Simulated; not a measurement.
# Infrared spectrum of MgO from first principles

MgO (space group P6₃mc, No. 186), with a = 3.303 Å and c = 5.022 Å. The modes were computed with PBEsol by linear response (a plane-wave cutoff of 420 eV and 9 × 9 × 6 k-points), at the computed lattice constants. Each line is drawn with a width of 8 cm⁻¹, chosen for the plot; the lines are those of transverse modes, and the longitudinal ones of polar modes lie higher.

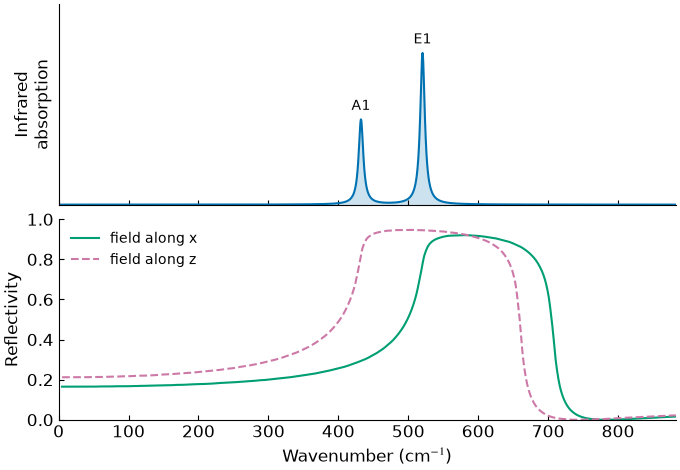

Of the 12 modes at the zone centre three are acoustic. The other 9 lie at six frequencies. The strongest infrared line is the E1 one at 520.4 cm⁻¹. With the field along x more than 80 % of the light is reflected from about 520 to 680 cm⁻¹: the reststrahlen band. The reflectivity treats each mode as an oscillator whose damping is assumed to be 2 % of its frequency.

| frequency (cm⁻¹) | modes | infrared (strongest = 100) |
| --- | --- | --- |
| 190.7 | 2 | 0 |
| 430.6 | 1 | 0 |
| 432.4 | 1 | 56 |
| 517.4 | 2 | 0 |
| 517.4 | 1 | 0 |
| 520.4 | 2 | 100 |

This is not the usual form of MgO, which has the space group Fm3̄m.

Run time: 79 s on 2 threads of Arm Neoverse V2, shared host (DFPT phonons, PBEsol, MgO, 4 atoms, k-mesh 9×9×6, cutoff 420 eV).
